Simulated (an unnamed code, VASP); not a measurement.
## K2Te in two plane-wave programs

One calculation is typed for both programs; each brings its own data sets and cutoff. How far apart do they land? The cell comes out of the VASP series on this material, whose earlier steps may have relaxed, scaled or displaced it; both programs get it as it stands.

Calculated with the unnamed code; plane waves, with VASP 6.6.1 beside it; single point at LDA, band structure at LDA, spin-orbit coupling and band structure at LDA.

### 1. The structure

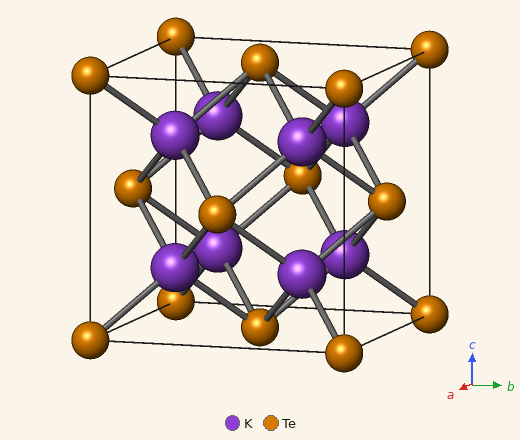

The starting structure, seen slightly off an axis (potassium purple, tellurium orange). This picture shows the conventional cell, with its axes. Some periodic images of atoms are drawn too.

Structure file:

```cif
data_structure
_symmetry_space_group_name_H-M 'Fm-3m'
_symmetry_Int_Tables_number 225
_cell_length_a 8.1520
_cell_length_b 8.1520
_cell_length_c 8.1520
_cell_angle_alpha 90.000
_cell_angle_beta 90.000
_cell_angle_gamma 90.000
_cell_volume 541.74
loop_
_atom_site_label
_atom_site_type_symbol
_atom_site_symmetry_multiplicity
_atom_site_Wyckoff_symbol
_atom_site_fract_x
_atom_site_fract_y
_atom_site_fract_z
_atom_site_occupancy
K1 K 8 c 0.25000 0.75000 0.75000 1
Te1 Te 4 a 0.00000 0.00000 0.00000 1
```

### 2. The unnamed code: single point, LDA

The unnamed code runs on its default PAW (the set named soft_2) files.

A single point gives forces, pressure and levels at one fixed geometry, so differences don't come from the geometry; what else differs is listed under the comparison.

Contents of input.yaml:

```yaml
crystal:
  lattice:
    - [0.0, 4.076, 4.076]
    - [4.076, 0.0, 4.076]
    - [4.076, 4.076, 0.0]
  atoms:
    - { symbol: K, position: [0.25, 0.25, 0.25] }
    - { symbol: K, position: [0.75, 0.75, 0.75] }
    - { symbol: Te, position: [0.0, 0.0, 0.0] }
hamiltonian:
  xc: lda
  pseudopotentials: { kind: paw }
kpoints:
  mp_grid: { grid: [6, 6, 6] }
scf:
  occupations: { method: gaussian, width: 0.02 }
  n_extra_bands: 4
output:
  forces: true
  stress: true
  eigenvalues: true
```

The run is started by

```console
> dft run input.yaml --threads 2 --pin off --max-ram 4608MiB --backend cpu --events-out ev --progress --plain --runs-dir out
```

Numbers of over 12 decimals in the logs are rounded to 6 here.

Output:

```text
scf.n_extra_bands = 4 over 17 filled bands (N_el = 34.0): the run solves 21 bands
Engine: dft, aarch64-unknown-linux-gnu
Pseudopotentials: kind: paw
Pseudopotential: K, paw, valence charge 9, recommended cutoff 420 eV (normal), K.paw
Pseudopotential: Te, paw, valence charge 16, recommended cutoff 420 eV (normal), Te.paw
Functional definition: SPW92
  exchange = slater_x
  correlation = pw_c
Crystal: 3 atoms, lattice volume = 135.436 Å³
Basis set: ecut = 420 eV, 2685 PW (Γ)
Bands: 21, of which v1, the nominal top of the filled ones, is band 17 counted from 1 (16 counted from 0)
Symmetry: 48 space group operations
Space group: Fm-3m (ITA 225), of the structure as read, at distance tolerance 5.1e-5 Å
k-points: 16 of 216
Non-local potential: K, projectors of the file, l = 0: 3, l = 1: 2, l = 2: 2
Non-local potential: Te, projectors of the file, l = 0: 2, l = 1: 2, l = 2: 2, l = 3: 2
PAW form: soft (Blöchl's): semilocal exchange-correlation on the pseudo side does not see the compensation charge
PAW frozen core: K, regenerated for the run's functional, and the local potential with it (the file was generated under x = pbe(κ = 0.804, μ = 0.219515), c = pbe(β = 0.066725))
PAW frozen core: Te, regenerated for the run's functional, and the local potential with it (the file was generated under x = pbe(κ = 0.804, μ = 0.219515), c = pbe(β = 0.066725))
PAW one-centre angular grid: K, 110 points (default); XC on 64 Gauss nodes
PAW one-centre angular grid: Te, 590 points (default); XC on 64 Gauss nodes
Initial density: superposition of atomic densities (neutral atoms: chi_scale 0, normalization atom), corrected by the library's trained network
Initial wavefunctions: pseudopotential atomic-orbital guess
Functional: x = slater, c = lda
SCF iter   1: F=—  HF=-9822.790437 eV  |F-HF|=—  |Δ(HF+E_count)|=         —  Δρ=4.28e-3  dr2=1.20e-2  ethr=1.77e-3  ⟨swp⟩=6.9  Hψ=1875  notcnv=0
preconditioner: auto → none  [insulator: Δε(μ)=1.956 eV  Ē_g=13.224 eV  σ=0.020 eV  W_gap=1.00  n_scr=14 (ndim 8)  ℏωp=14.3 eV  f_vac=0.194  D(μ)=0.00/eV (n_scr^D=0)  ε∞_Penn≈2.2]
SCF iter   2: F=—  HF=-9822.787064 eV  |F-HF|=—  |Δ(HF+E_count)|=   3.37e-3  Δρ=2.09e-3  dr2=2.31e-3  ethr=3.53e-5  ⟨swp⟩=2.1  Hψ=549  notcnv=0
SCF iter   3: F=—  HF=-9822.786697 eV  |F-HF|=—  |Δ(HF+E_count)|=   3.68e-4  Δρ=1.89e-4  dr2=1.08e-4  ethr=6.78e-6  ⟨swp⟩=1.9  Hψ=516  notcnv=0
SCF iter   4: F=—  HF=-9822.786670 eV  |F-HF|=—  |Δ(HF+E_count)|=   2.64e-5  Δρ=5.63e-5  dr2=7.69e-6  ethr=3.19e-7  ⟨swp⟩=2.0  Hψ=400  notcnv=0
SCF iter   5: F=—  HF=-9822.786669 eV  |F-HF|=—  |Δ(HF+E_count)|=   1.30e-6  Δρ=1.14e-5  dr2=2.85e-7  ethr=2.26e-8  ⟨swp⟩=2.0  Hψ=608  notcnv=0
SCF iter   6: F=-9822.786669 eV  HF=-9822.786669 eV  |F-HF|=1.26e-9  |Δ(HF+E_count)|=   2.17e-8  Δρ=3.57e-6  dr2=1.39e-8  ethr=2.94e-10  ⟨swp⟩=6.6  Hψ=1458  notcnv=0
SCF 1 converged in 6 iterations: F = -9822.786669 eV  dr2 = 1.39e-8
  greatest PAW one-centre occupation: 0.999 electrons in one spin orbital (limit 2), on the Te atom at site 2 (counted from 0), in its partial waves of l = 2
SCF converged after 6 iterations
Free energy (F): -9822.786669 eV
Harris-Foulkes:  -9822.786669 eV  (|F-HF|=1.26e-9)
Internal energy: -9822.786669 eV  (E = F + TS)
E sigma→0 (E₀):  -9822.786669 eV
Fermi energy:    3.274478 eV
--- Per-component energies (eV) ---
  E_band       = -553.811781
  E_kinetic    = 688.783168
  E_local      = -3101.838693  (includes V_loc(G=0)·N_el)
  E_nonlocal   = -273.350390
  E_hartree    = 1504.502661
  E_xc         = -389.423684
  E_vxc        = -431.479656  (∫ρ·V_xc dr)
  E_paw        = -5996.151559  (= ΣΔE_a)
  E_vpaw       = -444.935076  (= ΣTr[D̂ρ^β])
  E_aug_tail   = -0.000202  (compensation charges beyond the density's cutoff)
  E_ewald      = -2256.501632
  E_core_change = 1.193661  (= ΣΔE_core)
  E_smearing   = -0.000000  (= −TS)
  E_closure    = -0.000000  (closes the sum)
  Σ components = -9822.786669   (vs F -9822.786669, Δ=0.00e0)
--- Forces (eV/Å), atoms counted from 1 ---
  atom   1  K      0.00000000    -0.00000000    -0.00000000
  atom   2  K      0.00000000    -0.00000000    -0.00000000
  atom   3  Te    -0.00000000     0.00000000     0.00000000
  max |Σ_I F_I| component: 1.62e-17 eV/Å
--- Stress (GPa, compression-positive) ---
       -1.173593       0.000000       0.000000
        0.000000      -1.173593       0.000000
        0.000000      -0.000000      -1.173593
  P = ⅓ Tr σ = -1.1736 GPa (-11.736 kbar)
--- Band table (eV; the first three rows and the last of 16) ---
  k-point 0: bands = [... 13 lower, -6.3442, 2.2345, 2.2345, 2.2345, 4.2556, 7.1467, 7.1467, 8.6830]
  k-point 1: bands = [... 13 lower, -6.3105, 1.9720, 2.2494, 2.2494, 4.8035, 7.1254, 7.1254, 8.2832]
  k-point 2: bands = [... 13 lower, -6.2440, 1.6512, 2.2787, 2.2787, 5.6804, 7.1342, 7.1342, 7.3300]
  k-point 15: bands = [... 13 lower, -6.1720, 1.6482, 2.0428, 2.2480, 5.4967, 6.7976, 7.6503, 7.9836]
```

The job ended after 2.5 s (2 threads of Arm Neoverse N1, shared host; peak memory 0.34 GiB; 4.6 s of CPU time).

In the SCF lines HF is the Harris–Foulkes energy and dr2 the Hartree energy of the density residual, in eV; the loop may stop once dr2 is under the threshold and the program's other checks hold. Hψ counts applications of the Hamiltonian.

The run ends at a pressure of -1.17 GPa.

### 3. VASP: single point, LDA

The same cell, functional (in two slightly different forms), mesh and smearing now go to VASP, with its own data sets and cutoff.

Lines of VASP's logs that name or quote its potential files are left out.

Contents of INCAR:

```
SYSTEM = K2Te
PREC = Accurate
ENCUT = 400
EDIFF = 1E-08
NELM = 100
ISMEAR = 0
SIGMA = 0.02
LREAL = .FALSE.
ALGO = Normal
GGA = CA
NBANDS = 18
LORBIT = 11
LWAVE = .FALSE.
LCHARG = .FALSE.
KPAR = 4
```

Contents of POSCAR:

```
K2Te
1.0
    0.0000000000      4.0760000000      4.0760000000
    4.0760000000      0.0000000000      4.0760000000
    4.0760000000      4.0760000000      0.0000000000
K Te
2 1
Direct
    0.2500000000      0.2500000000      0.2500000000
    0.7500000000      0.7500000000      0.7500000000
    0.0000000000      0.0000000000      0.0000000000
```

Contents of KPOINTS:

```
Automatic mesh
0
Gamma
6 6 6
0 0 0
```

Contents of KPOINTS_OPT:

```
points round the band edges
26
Reciprocal
  0.5000000000   0.0000000000   0.0000000000 1
  0.0000000000   0.0000000000   0.0000000000 1
  0.5000000000  -0.0051897244  -0.0051897244 1
  0.5000000000   0.0051897244   0.0051897244 1
  0.4948102756   0.0000000000  -0.0051897244 1
  0.5051897244   0.0000000000   0.0051897244 1
  0.4948102756  -0.0051897244   0.0000000000 1
  0.5051897244   0.0051897244   0.0000000000 1
  0.5000000000  -0.0194614664  -0.0194614664 1
  0.5000000000   0.0194614664   0.0194614664 1
  0.4805385336   0.0000000000  -0.0194614664 1
  0.5194614664   0.0000000000   0.0194614664 1
  0.4805385336  -0.0194614664   0.0000000000 1
  0.5194614664   0.0194614664   0.0000000000 1
 -0.0000000000  -0.0051897244  -0.0051897244 1
  0.0000000000   0.0051897244   0.0051897244 1
 -0.0051897244   0.0000000000  -0.0051897244 1
  0.0051897244   0.0000000000   0.0051897244 1
 -0.0051897244  -0.0051897244   0.0000000000 1
  0.0051897244   0.0051897244   0.0000000000 1
 -0.0000000000  -0.0194614664  -0.0194614664 1
  0.0000000000   0.0194614664   0.0194614664 1
 -0.0194614664   0.0000000000  -0.0194614664 1
  0.0194614664   0.0000000000   0.0194614664 1
 -0.0194614664  -0.0194614664   0.0000000000 1
  0.0194614664   0.0194614664   0.0000000000 1
```

Potentials, in the order of the species: K_sv and Te (LDA family, release 64).

The run is started by

```console
> mpirun -np 4 vasp_std
```

Output:

```text
[banner, memory and clock lines left out]
running    4 mpi-ranks, on    1 nodes
 distrk:  each k-point on    1 cores,    4 groups
 distr:  one band on    1 cores,    1 groups

 POSCAR found type information on POSCAR K Te
 POSCAR found :  2 types and       3 ions
 LDA part: xc-table for (Slater(with rela. corr.)+CA(PZ))
 , standard interpolation
 POSCAR, INCAR and KPOINTS ok, starting setup
 FFT: planning ... GRIDC
 FFT: planning ... GRID_SOFT
 FFT: planning ... GRID
 WAVECAR not read
 entering main loop
       N       E                     dE             d eps       ncg     rms          rms(c)
DAV:   1     0.125551458613E+03    0.12555E+03   -0.90940E+03   584   0.897E+02
DAV:   2     0.319391387969E+00   -0.12523E+03   -0.12190E+03   648   0.281E+02
DAV:   3    -0.958576715451E+01   -0.99052E+01   -0.98768E+01  1090   0.585E+01
DAV:   4    -0.987773596997E+01   -0.29197E+00   -0.29185E+00   822   0.960E+00
DAV:   5    -0.989380954573E+01   -0.16074E-01   -0.16071E-01   918   0.149E+00    0.481E+00
DAV:   6    -0.931799849226E+01    0.57581E+00   -0.12161E+00   632   0.315E+00    0.380E+00
DAV:   7    -0.921418877687E+01    0.10381E+00   -0.67458E-01   690   0.221E+00    0.203E+00
DAV:   8    -0.921900851682E+01   -0.48197E-02   -0.10590E-01   706   0.143E+00    0.417E-01
DAV:   9    -0.921620074042E+01    0.28078E-02   -0.18786E-02   900   0.435E-01    0.155E-01
DAV:  10    -0.921699265984E+01   -0.79192E-03   -0.14494E-03   730   0.152E-01    0.566E-02
DAV:  11    -0.921714385196E+01   -0.15119E-03   -0.47255E-04   778   0.758E-02    0.318E-02
DAV:  12    -0.921715125696E+01   -0.74050E-05   -0.33933E-05   856   0.196E-02    0.221E-02
DAV:  13    -0.921716190443E+01   -0.10647E-04   -0.11672E-05   756   0.160E-02    0.618E-03
DAV:  14    -0.921716194277E+01   -0.38344E-07   -0.31598E-07   794   0.293E-03    0.371E-03
DAV:  15    -0.921716189917E+01    0.43601E-07   -0.31679E-07   796   0.369E-03    0.112E-03
DAV:  16    -0.921716189796E+01    0.12114E-08   -0.12273E-07   762   0.149E-03    0.480E-04
DAV:  17    -0.921716189763E+01    0.33629E-09   -0.84928E-09   468   0.637E-04
   1 F= -.92171619E+01 E0= -.92171619E+01  d E =-.301786E-32
 Start KPOINTS_OPT (optional k-point list driver)
k-point batch [1-16\26]
       N       E                     dE             ncg
DAV:   1    -0.253458419399E+04   -0.89835E+04      576
DAV:   2    -0.459989581306E+04   -0.20653E+04      620
DAV:   3    -0.477916251046E+04   -0.17927E+03     1100
DAV:   4    -0.478576739185E+04   -0.66049E+01      742
DAV:   5    -0.478605221225E+04   -0.28482E+00      942
DAV:   6    -0.478605653578E+04   -0.43235E-02      760
DAV:   7    -0.478605672785E+04   -0.19208E-03     1000
DAV:   8    -0.478605673533E+04   -0.74781E-05      816
DAV:   9    -0.478605673573E+04   -0.40216E-06      872
DAV:  10    -0.478605673575E+04   -0.18736E-07      592
DAV:  11    -0.478605673575E+04   -0.18317E-08      568
k-point batch [17-26\26]
       N       E                     dE             ncg
DAV:   1     0.287273391465E+03   -0.22625E+04      360
DAV:   2    -0.984749264070E+03   -0.12720E+04      382
DAV:   3    -0.109324341675E+04   -0.10849E+03      668
DAV:   4    -0.109623958344E+04   -0.29962E+01      448
DAV:   5    -0.109644291396E+04   -0.20333E+00      630
DAV:   6    -0.109644495230E+04   -0.20383E-02      534
DAV:   7    -0.109644501841E+04   -0.66114E-04      702
DAV:   8    -0.109644501926E+04   -0.85036E-06      536
DAV:   9    -0.109644501930E+04   -0.37367E-07      654
DAV:  10    -0.109644501930E+04   -0.15559E-08      448
```

Parts of OUTCAR (step 3):

```text
ion  position               nearest neighbor table
   1  0.250  0.250  0.250-   3 3.53   3 3.53   3 3.53   3 3.53
   2  0.750  0.750  0.750-   3 3.53   3 3.53   3 3.53   3 3.53
   3  0.000  0.000  0.000-   2 3.53   2 3.53   2 3.53   1 3.53   1 3.53   1 3.53   2 3.53   1 3.53

  LATTYP: Found a face centered cubic cell.
 ALAT       =     8.1520000000

 Subroutine GETGRP returns: Found 48 space group operations
 (whereof 48 operations were pure point group operations)

The static configuration has the point symmetry O_h .

 Found     16 irreducible k-points:

   k-points           NKPTS =     16   k-points in BZ     NKDIM =     16   number of bands    NBANDS=     18

   dimension x,y,z NGX =    40 NGY =   40 NGZ =   40
   dimension x,y,z NGXF=    80 NGYF=   80 NGZF=   80

   ENCUT  =  400.0 eV  29.40 Ry    5.42 a.u.   9.40  9.40  9.40*2*pi/ulx,y,z

   NELECT =      24.0000    total number of electrons

 k-points in reciprocal lattice and weights: Automatic mesh
   0.00000000  0.00000000  0.00000000       0.005
   0.16666667  0.00000000  0.00000000       0.037
   0.33333333  0.00000000  0.00000000       0.037
   0.50000000  0.00000000  0.00000000       0.019
   0.16666667  0.16666667  0.00000000       0.028
   0.33333333  0.16666667  0.00000000       0.111
   0.50000000  0.16666667  0.00000000       0.111
  -0.33333333  0.16666667  0.00000000       0.111
  -0.16666667  0.16666667  0.00000000       0.056
[...]
-0.33333333  0.33333333  0.16666667       0.111
  -0.33333333  0.50000000  0.16666667       0.056

 average (electrostatic) potential at core
       1 -36.5123       2 -36.5123       3 -93.0418

 E-fermi :  -0.2346

 k-point     1 :       0.0000    0.0000    0.0000
  band No.  band energies     occupation
    ...
      8     -13.2278      2.00000
      9      -8.9890      2.00000
     10      -0.4581      2.00000
     11      -0.4581      2.00000
     12      -0.4581      2.00000
     13       1.5738      0.00000
     14       4.4406      0.00000
     15       4.4406      0.00000
     16       5.9804      0.00000
     17       5.9804      0.00000
    ...

 k-point     2 :       0.1667    0.0000    0.0000
  band No.  band energies     occupation
    ...
      8     -13.2361      2.00000
      9      -8.9548      2.00000
     10      -0.7207      2.00000
     11      -0.4431      2.00000
     12      -0.4431      2.00000
     13       2.1213      0.00000
     14       4.4207      0.00000
     15       4.4207      0.00000
     16       5.5852      0.00000
     17       5.8760      0.00000
    ...

 k-point     3 :       0.3333    0.0000    0.0000
  band No.  band energies     occupation
    ...
      8     -13.2584      2.00000
      9      -8.8873      2.00000
     10      -1.0426      2.00000
     11      -0.4138      2.00000
     12      -0.4138      2.00000
     13       2.9964      0.00000
     14       4.4321      0.00000
     15       4.4321      0.00000
     16       4.6384      0.00000
     17       5.8631      0.00000
    ...

  Total       -0.9581300     -0.9581300     -0.9581300      0.0000000      0.0000000      0.0000000
  in kB      -11.3345035    -11.3345035    -11.3345035      0.0000000      0.0000000      0.0000000
  external PRESSURE =     -11.3345035 kB  Pullay stress =       0.0000000 kB

  energy-cutoff  :      400.00
  volume of cell :      135.44
      direct lattice vectors                 reciprocal lattice vectors
     0.000000000  4.076000000  4.076000000    -0.122669284  0.122669284  0.122669284
     4.076000000  0.000000000  4.076000000     0.122669284 -0.122669284  0.122669284
     4.076000000  4.076000000  0.000000000     0.122669284  0.122669284 -0.122669284

 POSITION                                       TOTAL-FORCE (eV/Angst)
 -----------------------------------------------------------------------------------
      2.03800      2.03800      2.03800         0.000000      0.000000      0.000000
      6.11400      6.11400      6.11400        -0.000000     -0.000000     -0.000000
      0.00000      0.00000      0.00000         0.000000     -0.000000      0.000000
 -----------------------------------------------------------------------------------
    total drift:                                0.000000     -0.000000      0.000000

  FREE ENERGIE OF THE ION-ELECTRON SYSTEM (eV)
  ---------------------------------------------------
  free  energy   TOTEN  =        -9.2171618976 eV

  energy  without entropy=       -9.2171618976  energy(sigma->0) =       -9.21716190

 total charge
# of ion       s       p       d       tot
------------------------------------------
    1        1.964   5.555   0.028   7.546
    2        1.964   5.555   0.028   7.546
    3        1.345   2.094   0.001   3.440
--------------------------------------------------
tot          5.272  13.204   0.057  18.533

[... 3 further parts left out ...]
```

The run ends at a pressure of -1.13 GPa.

### 4. Comparison

Known differences besides the PAW data sets themselves: the two LDA forms differ slightly; the data sets hold 34 valence electrons in the unnamed code (default PAW (the set named soft_2) files) and 24 in VASP; the cutoff is 420 eV in the unnamed code and 400 eV in VASP; the unnamed code makes its cores anew for this functional, VASP keeps those of its LDA data sets. Total energies have different zeros and are not compared.

The two programs side by side:

```csv
quantity,unnamed code,VASP,difference
pressure (GPa),-1.17,-1.13,-0.04
gap on the k mesh (eV),1.963,1.973,-0.011
```

The unnamed code's pressure holds a Pulay correction of 0.01 GPa; VASP's holds none.

### 5. What moves the difference

An all-electron run, which needs no data sets, serves as referee.

```csv
run,difference in gap on the k mesh (eV)
as above,-0.011
The unnamed code's all-electron LAPW method,-0.011
```

The further unnamed-code run took 6.6 s on 2 threads of Arm Neoverse N1, shared host.

(Part 1 of 3 ends here.)

[Lines on the potential files, build, host, timing and source positions are cut from VASP's logs without a mark.]

[Logs are printed without paths, hosts, clocks, repeated set-up lines and the standing remarks that a program may print on its own settings, such as how far it seeks lower states.]

[Hosts, paths, dates, database ids (printed as entryN), source tags and the programs' standing remarks are cut or masked in the printed files.]
